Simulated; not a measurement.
## Al12Pt: geometry relaxation

Al12Pt (slab, 13 atoms in the cell), computed with DFT PBE, scalar-relativistic, plane waves, PAW, PAW set soft_1, no spin polarisation.

The structure derives from an entry of the Crystallography Open Database. The input holds or restrains some coordinates. Forces given for the steps count only the free coordinates. Figures and captions count atoms from 1; the log counts them from 0 in places.

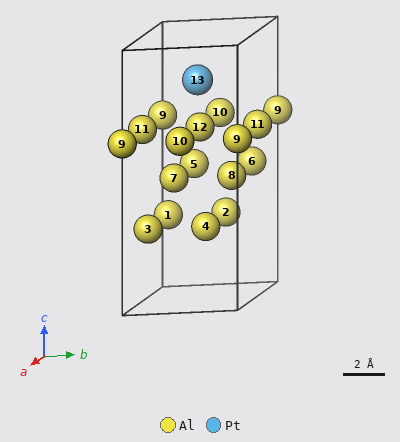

*The structure as given in the input (spheres-only view of the cell of the calculation, with the vacuum cut short, seen slightly off an axis; atoms are numbered from 1 in the order of the input). An atom can appear more than once, as a periodic image.*

### Key numbers

```tsv
quantity	value
outcome	converged under the restraints of the input
electrons treated	54
free energy	−18971.8139 eV
work function, top face	4.27 eV
work function, bottom face	4.03 eV
Fermi energy	0.797 eV
gap on the k-point mesh	none (metallic)
final volume	568.28 Å³
work function (upper face)	4.27 eV
largest force (length of the vector) at the end, held atoms and coordinates included	2.002 eV/Å
hardware	1 thread of Arm Neoverse N1, 24 GiB of memory available, shared host
wall time	2.4 min
peak memory	0.77 GiB
```

### Remarks

Spin–orbit coupling is left out, which matters for Pt.

### Input
```yaml
crystal:
  lattice:
    - [5.7135165837, 0.0, 0.0]
    - [-2.8567582918, 4.9480505064, 0.0]
    - [0.0, 0.0, 20.1013782055]
  atoms:
    - { symbol: Al, position: [0.3333333333, 0.1666666667, 0.1989913308] }
    - { symbol: Al, position: [0.3333333333, 0.6666666667, 0.1989913308] }
    - { symbol: Al, position: [0.8333333333, 0.1666666667, 0.1989913308] }
    - { symbol: Al, position: [0.8333333333, 0.6666666667, 0.1989913308] }
    - { symbol: Al, position: [0.1666666667, 0.3333333333, 0.3134471548] }
    - { symbol: Al, position: [0.1666666667, 0.8333333333, 0.3134471548] }
    - { symbol: Al, position: [0.6666666667, 0.3333333333, 0.3134471548] }
    - { symbol: Al, position: [0.6666666667, 0.8333333333, 0.3134471548] }
    - { symbol: Al, position: [0.0, 0.0, 0.427899924] }
    - { symbol: Al, position: [0.0, 0.5, 0.427899924] }
    - { symbol: Al, position: [0.5, 0.0, 0.427899924] }
    - { symbol: Al, position: [0.5, 0.5, 0.427899924] }
    - { symbol: Pt, position: [0.0833333333, 0.3333333333, 0.5184890245] }
basis:
  ecutwfc: 420
kpoints:
  mp_grid: { grid: [6, 6, 1] }
hamiltonian:
  xc: pbe
  pseudopotentials: { kind: paw, paw: { folder: soft_1 } }
scf:
  occupations: { method: gaussian, width: 0.1 }
output:
  forces: true
  eigenvalues: true
relax:
  adjacent_minimum: "off"
  f_tol: 0.025
  max_steps: 16
  constraints:
    - { sites: [0, 1, 2, 3, 4, 5, 6, 7, 8, 9, 10, 11] }
    - { sites: [12], fix: xy }
efield:
  axis: 3
  dipole_correction: true
  ramp_width: 0.04
```

Command:
```bash
dft run input.yaml --threads 1 --pin off --max-ram 3072MiB --backend cpu --events-out ev --progress --plain --runs-dir out
```

### The program's output
```
Engine: dft, aarch64-unknown-linux-gnu
Pseudopotentials: kind: paw
Pseudopotential: Al, paw, valence charge 3, recommended cutoff 420 eV (normal), [file]
Pseudopotential: Pt, paw, valence charge 18, recommended cutoff 420 eV (normal), [file]
Functional definition: PBE
  parameter kappa = 0.804
  parameter beta = 0.06672455060314922
  exchange = pbe_x(kappa = kappa, mu = beta*pi^2/3)
  correlation = pbe_c(beta = beta)
Crystal: 13 atoms, lattice volume = 568.281 Å³
Basis set: ecut = 420 eV, 11155 PW (Γ), exchange–correlation on 80×80×270 points (8 copies of the dense FFT grid, shifted against one another)
Bands: 40, of which v1, the nominal top of the filled ones, is band 27 counted from 1 (26 counted from 0)
Symmetry: 1 space group operations
Space group: P1 (ITA 1), of the structure as read, at distance tolerance 8.3e-5 Å
k-points: 20 of 36 (time reversal used)
Non-local potential: Al, projectors of the file, l = 0: 2, l = 1: 2, l = 2: 1
Non-local potential: Pt, projectors of the file, l = 0: 3, l = 1: 2, l = 2: 2, l = 3: 1
PAW form: soft (Blöchl's): semilocal exchange-correlation on the pseudo side does not see the compensation charge
PAW one-centre angular grid: Al, 110 points (default); XC on 64 Gauss nodes
PAW one-centre angular grid: Pt, 590 points (default); XC on 64 Gauss nodes
Initial density: superposition of atomic densities (neutral atoms: chi_scale 0, normalization atom)
Initial wavefunctions: pseudopotential atomic-orbital guess
Functional: x = pbe(κ = 0.804, μ = 0.2195149727645171), c = pbe(β = 0.06672455060314922)
SCF iter   1: F=—  HF=-18975.070933 eV  |F-HF|=—  |Δ(HF+E_count)|=         —  Δρ=2.88e-2  dr2=2.53e1  ethr=3.10e-3  p=-0.000 e·Å  D=-1.97e-7 V/Å  ΔV_dip=0.00 eV  dr2_dipole=1.04e0  V_vac-E_F(+/−)=6.36/6.36 eV  ⟨swp⟩=9.8  Hψ=4659  notcnv=0  defer=1
efield: sawtooth ramp at fractional position 0.8387 (placed from the atoms, in the widest stretch of the axis that holds none; the zero of the levels goes with the place), width 0.0400; the density the first Hamiltonian is built on has a dipole p = -0.000 e·Å; the dipole correction subtracts the counter field D = -1.97e-7 V/Å, which shifts the + side's vacuum level by +0.00 eV against the − side's; the planar-averaged density in the ramp window peaks in size at 5.9e-7 e/Å³
preconditioner: auto → LDOS  [metal: Δε(μ)=0.019 eV  Ē_g=6.048 eV  σ=0.100 eV  W_gap=0.11  n_scr=64 (ndim 8)  ℏωp=10.6 eV  f_vac=0.477  D(μ)=5.44/eV (n_scr^D=26)  β→1.0]
SCF iter   2: F=—  HF=-18974.910082 eV  |F-HF|=—  |Δ(HF+E_count)|=   1.61e-1  Δρ=3.11e-2  dr2=2.14e1  ethr=3.10e-3  p=0.161 e·Å  D=5.14e-2 V/Å  ΔV_dip=-1.03 eV  dr2_dipole=2.99e0  V_vac-E_F(+/−)=2.84/3.88 eV  ⟨swp⟩=4.5  Hψ=2247  notcnv=0  defer=98
SCF iter   3: F=—  HF=-18971.893477 eV  |F-HF|=—  |Δ(HF+E_count)|=    3.02e0  Δρ=7.74e-3  dr2=6.28e-1  ethr=3.10e-3  p=-0.035 e·Å  D=-1.11e-2 V/Å  ΔV_dip=0.22 eV  dr2_dipole=4.68e-2  V_vac-E_F(+/−)=4.60/4.38 eV  ⟨swp⟩=3.9  Hψ=2128  notcnv=0  defer=96
SCF iter   4: F=—  HF=-18971.820275 eV  |F-HF|=—  |Δ(HF+E_count)|=   7.32e-2  Δρ=3.16e-3  dr2=5.90e-2  ethr=1.16e-3  p=-0.017 e·Å  D=-5.50e-3 V/Å  ΔV_dip=0.11 eV  dr2_dipole=7.33e-6  V_vac-E_F(+/−)=4.27/4.15 eV  ⟨swp⟩=2.4  Hψ=1263  notcnv=0  defer=96
SCF iter   5: F=—  HF=-18971.813589 eV  |F-HF|=—  |Δ(HF+E_count)|=   6.69e-3  Δρ=7.64e-4  dr2=6.18e-3  ethr=1.09e-4  p=-0.030 e·Å  D=-9.51e-3 V/Å  ΔV_dip=0.19 eV  dr2_dipole=9.84e-7  V_vac-E_F(+/−)=4.29/4.10 eV  ⟨swp⟩=2.2  Hψ=1438  notcnv=0  defer=96
SCF iter   6: F=—  HF=-18971.813733 eV  |F-HF|=—  |Δ(HF+E_count)|=   1.44e-4  Δρ=2.42e-4  dr2=9.93e-4  ethr=1.15e-5  p=-0.030 e·Å  D=-9.60e-3 V/Å  ΔV_dip=0.19 eV  dr2_dipole=5.66e-4  V_vac-E_F(+/−)=4.24/4.05 eV  ⟨swp⟩=2.4  Hψ=1178  notcnv=0  defer=96
SCF iter   7: F=—  HF=-18971.813766 eV  |F-HF|=—  |Δ(HF+E_count)|=   3.33e-5  Δρ=1.00e-4  dr2=9.72e-5  ethr=1.84e-6  p=-0.034 e·Å  D=-1.09e-2 V/Å  ΔV_dip=0.22 eV  dr2_dipole=1.59e-8  V_vac-E_F(+/−)=4.25/4.03 eV  ⟨swp⟩=2.1  Hψ=981  notcnv=0  defer=96
SCF iter   8: F=-18971.813789 eV  HF=-18971.813792 eV  |F-HF|=3.17e-6  |Δ(HF+E_count)|=   2.57e-5  Δρ=2.19e-5  dr2=6.57e-6  ethr=2.89e-8  p=-0.036 e·Å  D=-1.16e-2 V/Å  ΔV_dip=0.23 eV  dr2_dipole=1.05e-7  V_vac-E_F(+/−)=4.27/4.04 eV  ⟨swp⟩=23.9  Hψ=6063  notcnv=0
SCF 1 converged in 8 iterations: F = -18971.813789 eV  dr2 = 6.57e-6
  greatest PAW one-centre occupation: 1.000 electrons in one spin orbital (limit 2), on the Pt atom at site 12 (counted from 0), in its partial waves of l = 0
relax step   1: F+E_penalty+E_count = -18971.81378896 eV  Δ(F+E_penalty+E_count) = +0.000e0 eV  max|allowed force component| = 5.942e-2 eV/Å  Δτ_max = 0.0000 Å  (8 SCF iters, dr2 threshold 1.56e-5 eV, accepted)
Initial density: handed on by an earlier stage of this run
Initial wavefunctions: those handed on with the density
iter 1 solved again at ethr=4.83e-7 eV; its pass at ethr=3.10e-3 eV (dr2=2.61e-4 eV) is discarded
SCF iter   1: F=—  HF=-18971.813915 eV  |F-HF|=—  |Δ(HF+E_count)|=         —  Δρ=1.27e-4  dr2=2.74e-4  ethr=4.83e-7  p=-0.036 e·Å  D=-1.16e-2 V/Å  ΔV_dip=0.23 eV  dr2_dipole=6.01e-5  V_vac-E_F(+/−)=4.27/4.04 eV  ⟨swp⟩=1.0  Hψ=2080  notcnv=0
efield: sawtooth ramp at fractional position 0.8387 (handed on by an earlier solve), width 0.0400; the density the first Hamiltonian is built on has a dipole p = -0.036 e·Å; the dipole correction subtracts the counter field D = -1.16e-2 V/Å, which shifts the + side's vacuum level by +0.23 eV against the − side's; the planar-averaged density in the ramp window peaks in size at 1.8e-6 e/Å³
preconditioner: auto → LDOS  [metal: Δε(μ)=0.039 eV  Ē_g=5.898 eV  σ=0.100 eV  W_gap=0.22  n_scr=64 (ndim 8)  ℏωp=10.6 eV  f_vac=0.494  D(μ)=3.24/eV (n_scr^D=6)  β→1.0]
SCF iter   2: F=—  HF=-18971.813922 eV  |F-HF|=—  |Δ(HF+E_count)|=   7.51e-6  Δρ=1.14e-4  dr2=3.01e-4  ethr=4.83e-7  p=-0.035 e·Å  D=-1.11e-2 V/Å  ΔV_dip=0.22 eV  dr2_dipole=7.55e-5  V_vac-E_F(+/−)=4.26/4.03 eV  ⟨swp⟩=2.1  Hψ=1078  notcnv=0
SCF iter   3: F=—  HF=-18971.813888 eV  |F-HF|=—  |Δ(HF+E_count)|=   3.43e-5  Δρ=2.02e-5  dr2=5.97e-6  ethr=4.83e-7  p=-0.036 e·Å  D=-1.15e-2 V/Å  ΔV_dip=0.23 eV  dr2_dipole=7.36e-7  V_vac-E_F(+/−)=4.27/4.03 eV  ⟨swp⟩=2.0  Hψ=985  notcnv=0
SCF iter   4: F=—  HF=-18971.813912 eV  |F-HF|=—  |Δ(HF+E_count)|=   2.42e-5  Δρ=4.88e-6  dr2=2.28e-7  ethr=1.11e-8  p=-0.036 e·Å  D=-1.15e-2 V/Å  ΔV_dip=0.23 eV  dr2_dipole=3.48e-8  V_vac-E_F(+/−)=4.26/4.03 eV  ⟨swp⟩=3.0  Hψ=1444  notcnv=0
SCF iter   5: F=-18971.813912 eV  HF=-18971.813912 eV  |F-HF|=1.32e-8  |Δ(HF+E_count)|=   2.70e-9  Δρ=1.62e-6  dr2=2.51e-8  ethr=1.85e-10  p=-0.036 e·Å  D=-1.15e-2 V/Å  ΔV_dip=0.23 eV  dr2_dipole=1.28e-11  V_vac-E_F(+/−)=4.27/4.03 eV  ⟨swp⟩=11.6  Hψ=4058  notcnv=0
SCF 2 converged in 5 iterations: F = -18971.813912 eV  dr2 = 2.51e-8
relax step   2: F+E_penalty+E_count = -18971.81391198 eV  Δ(F+E_penalty+E_count) = -1.230e-4 eV  max|allowed force component| = 4.379e-3 eV/Å  Δτ_max = 0.0037 Å  (5 SCF iters, accepted)
```

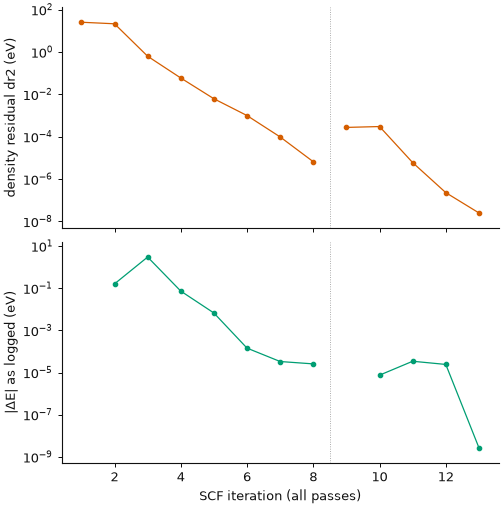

*Convergence of the self-consistent field: density residual dr2 and size of the energy change against the SCF iteration. The dotted lines part the SCF passes of the relaxation: geometry steps, rejected trials and re-solves on a re-selected basis.*

The passes take 8 and 5 iterations.

```
SCF converged after 5 iterations
Free energy (F): -18971.813912 eV
Harris-Foulkes:  -18971.813912 eV  (|F-HF|=1.32e-8)
Internal energy: -18971.797697 eV  (E = F + TS)
E sigma→0 (E₀):  -18971.805804 eV
Entropy (-TS):   -0.016215 eV (-1.247 meV/atom)
Fermi energy:    0.796577 eV
Dipole field:    D = -0.011495 V/Å  (p = -0.036101 e·Å, saw-weighted, corrected)
Work function:   Φ+ = 4.2654 eV   Φ− = 4.0343 eV
Levels:          The Fermi level and band energies are counted from a zero that moves with the ramp; work functions are not
--- Per-component energies (eV) ---
  E_band       = -641.593207
  E_kinetic    = 861.850164
  E_local      = -13507.642256  (includes V_loc(G=0)·N_el)
  E_nonlocal   = 326.415048
  E_hartree    = 6326.233813
  E_xc         = -677.814653
  E_vxc        = -611.858284  (∫ρ·V_xc dr)
  E_paw        = -15118.413478  (= ΣΔE_a)
  E_vpaw       = -363.111547  (= ΣTr[D̂ρ^β])
  E_aug_tail   = 0.001101  (compensation charges beyond the density's cutoff)
  E_efield     = 0.000207  (sawtooth field / dipole correction)
  E_vefield    = 0.287315  (∫n·V_field dr)
  E_ewald      = 2817.572358
  E_smearing   = -0.016215  (= −TS)
  E_closure    = 0.000000  (closes the sum)
  Σ components = -18971.813912   (vs F -18971.813912, Δ=0.00e0)
--- Forces (eV/Å), atoms counted from 1 ---
  atom   1  Al     0.07124396    -0.03042929    -0.04930549
  atom   2  Al     0.02989694     0.10231931    -0.02440277
  atom   3  Al    -0.09560157    -0.08135788     0.01151520
  atom   4  Al    -0.01132364     0.00848427    -0.11180730
  atom   5  Al     0.04076890     0.00445696     0.17603295
  atom   6  Al     0.02919811     0.02335281    -0.00853089
  atom   7  Al    -0.01514514    -0.02857359     0.03634831
  atom   8  Al    -0.02356279     0.00349602     0.04604025
  atom   9  Al     0.00719301    -0.09348954     0.55236120
  atom  10  Al    -1.17569894     1.00967663    -1.26741320
  atom  11  Al    -0.01991551     0.04817956    -0.01639140
  atom  12  Al    -0.24687159    -0.07813132     0.66000291
  atom  13  Pt     1.40982424    -0.88798566    -0.00437933
  max |Σ_I F_I| component: 7.04e-5 eV/Å
--- Band table (eV; the first three rows and the last of 20) ---
  k-point 0: bands = ["-96.9160", "-51.3287", "-51.0735", "-50.9765", "-9.8122", "-8.1906", "-5.6755", "-4.1639", "-4.0726", "-4.0501", "-3.9082", "-3.8982", "-3.8827", "-3.1546", "-3.0543", "-2.9133", "-2.7225", "-2.5964", "-2.5571", "-1.9902", "-1.5819", "-1.5060", "-1.3819", "-1.2020", "-1.1660", "-0.1076", "0.4589", "0.7438", "0.8073", "0.9144", "0.9732", "1.1984", "2.5289", "3.2244", "3.2485", "3.3558", "3.4376", "3.6476", "3.7014", "4.3926"]
  k-point 1: bands = ["-96.9160", "-51.3287", "-51.0735", "-50.9765", "-9.6456", "-8.0279", "-5.7508", "-5.4947", "-4.7678", "-4.7572", "-4.2412", "-3.4465", "-3.4092", "-3.0437", "-2.8895", "-2.6311", "-2.4987", "-2.2978", "-2.1372", "-1.7416", "-1.6425", "-1.5086", "-0.9503", "-0.7400", "-0.6608", "-0.2189", "0.2038", "0.2298", "0.6014", "1.6872", "1.7864", "1.8296", "2.5171", "2.6512", "2.7515", "2.9180", "4.3344", "4.4536", "4.5505", "4.6781"]
  k-point 2: bands = ["-96.9160", "-51.3287", "-51.0735", "-50.9765", "-9.1475", "-7.5478", "-7.1679", "-5.6627", "-5.2457", "-5.2299", "-4.9758", "-3.8215", "-3.7984", "-3.1982", "-2.5175", "-2.2327", "-2.1638", "-1.9027", "-1.7184", "-1.4323", "-1.2846", "-1.1762", "-0.5303", "-0.3284", "0.0164", "0.4778", "0.6354", "0.7488", "1.1144", "2.0062", "2.0836", "2.3217", "2.4851", "2.4951", "3.0291", "3.2415", "3.3211", "3.7906", "4.2788", "4.3325"]
  k-point 19: bands = ["-96.9160", "-51.3287", "-51.0735", "-50.9765", "-8.3553", "-8.2883", "-6.8361", "-6.6265", "-5.4074", "-5.3883", "-4.4669", "-4.0968", "-3.9246", "-3.8057", "-2.3846", "-2.1768", "-1.9843", "-1.8324", "-1.6049", "-1.5497", "-0.7152", "-0.6908", "-0.5267", "0.3349", "0.3447", "0.6369", "0.7086", "1.1847", "1.8365", "1.8741", "2.0455", "2.3112", "2.3827", "2.5353", "2.6188", "3.1906", "3.4056", "3.9355", "4.5836", "4.8037"]
--- Relaxed structure (2 steps of the walk, 2 accepted, 0 SCFs on fresh bases) ---
  F+E_penalty+E_count = -18971.81391198 eV   max|allowed force component| = 4.379e-3 eV/Å
  atoms:
    - { symbol: Al, position: [0.3333333333, 0.1666666667, 0.1989913308] }
    - { symbol: Al, position: [0.33333333330000003, 0.6666666667, 0.1989913308] }
    - { symbol: Al, position: [0.8333333333, 0.1666666667, 0.1989913308] }
    - { symbol: Al, position: [0.8333333333000001, 0.6666666667, 0.1989913308] }
    - { symbol: Al, position: [0.1666666667, 0.3333333333, 0.3134471548] }
    - { symbol: Al, position: [0.16666666670000002, 0.8333333333, 0.3134471548] }
    - { symbol: Al, position: [0.6666666667, 0.3333333333, 0.3134471548] }
    - { symbol: Al, position: [0.6666666667, 0.8333333333, 0.3134471548] }
    - { symbol: Al, position: [0.0, 0.0, 0.42789992400000004] }
    - { symbol: Al, position: [0.0, 0.49999999999999994, 0.42789992400000004] }
    - { symbol: Al, position: [0.5, 0.0, 0.42789992400000004] }
    - { symbol: Al, position: [0.5, 0.49999999999999994, 0.42789992400000004] }
    - { symbol: Pt, position: [0.0833333333, 0.3333333333, 0.5183061044013213] }
```

### Trajectory as extended XYZ (Å, eV, eV/Å), 2 frames, from step=1 to step=2
```
13
Lattice="5.7135 0.0000 0.0000 -2.8568 4.9481 0.0000 0.0000 0.0000 20.1014" Properties=species:S:1:pos:R:3:forces:R:3 step=1 energy=-18971.81379
Al    1.4284    0.8247    4.0000    0.0715  -0.0305  -0.0492
Al    0.0000    3.2987    4.0000    0.0300   0.1027  -0.0243
Al    4.2851    0.8247    4.0000   -0.0960  -0.0816   0.0115
Al    2.8568    3.2987    4.0000   -0.0113   0.0085  -0.1120
Al    0.0000    1.6494    6.3007    0.0411   0.0045   0.1781
Al   -1.4284    4.1234    6.3007    0.0298   0.0238  -0.0088
Al    2.8568    1.6494    6.3007   -0.0155  -0.0291   0.0363
Al    1.4284    4.1234    6.3007   -0.0239   0.0034   0.0459
Al    0.0000    0.0000    8.6014    0.0050  -0.0846   0.5632
Al   -1.4284    2.4740    8.6014   -1.1524   0.9898  -1.2256
Al    2.8568    0.0000    8.6014   -0.0201   0.0480  -0.0168
Al    1.4284    2.4740    8.6014   -0.2486  -0.0791   0.6626
Pt   -0.4761    1.6494   10.4223    1.3906  -0.8759  -0.0594
13
Lattice="5.7135 0.0000 0.0000 -2.8568 4.9481 0.0000 0.0000 0.0000 20.1014" Properties=species:S:1:pos:R:3:forces:R:3 step=2 energy=-18971.81391
Al    1.4284    0.8247    4.0000    0.0712  -0.0304  -0.0493
Al    0.0000    3.2987    4.0000    0.0299   0.1023  -0.0244
Al    4.2851    0.8247    4.0000   -0.0956  -0.0814   0.0115
Al    2.8568    3.2987    4.0000   -0.0113   0.0085  -0.1118
Al    0.0000    1.6494    6.3007    0.0408   0.0045   0.1760
Al   -1.4284    4.1234    6.3007    0.0292   0.0234  -0.0085
Al    2.8568    1.6494    6.3007   -0.0151  -0.0286   0.0363
Al    1.4284    4.1234    6.3007   -0.0236   0.0035   0.0460
Al    0.0000    0.0000    8.6014    0.0072  -0.0935   0.5524
Al   -1.4284    2.4740    8.6014   -1.1757   1.0097  -1.2674
Al    2.8568    0.0000    8.6014   -0.0199   0.0482  -0.0164
Al    1.4284    2.4740    8.6014   -0.2469  -0.0781   0.6600
Pt   -0.4761    1.6494   10.4187    1.4098  -0.8880  -0.0044
```

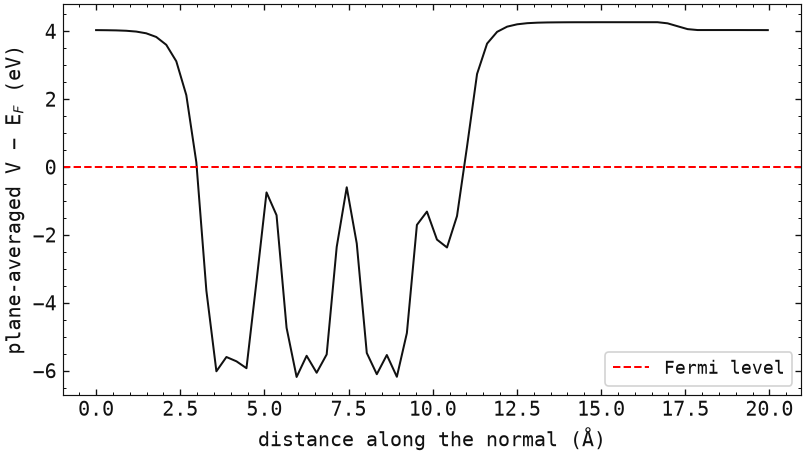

*Plane average of the electrostatic potential energy of an electron across the cell, from the Fermi level.*

The vacuum level lies 4.27 eV above the Fermi level on the upper side and 4.03 eV on the lower.

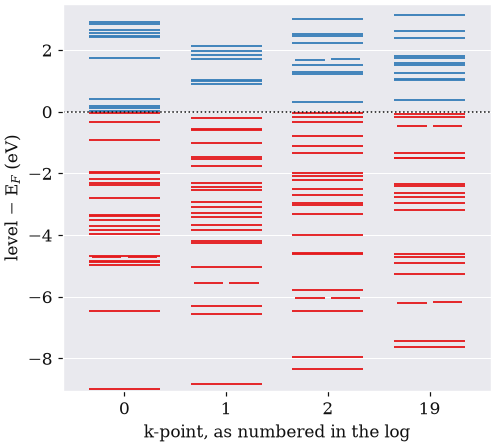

*Kohn–Sham levels near the Fermi level (dotted) at the few k-points that the log prints; levels within 0.02 eV of each other stand side by side.*

The system is metallic on the full mesh.
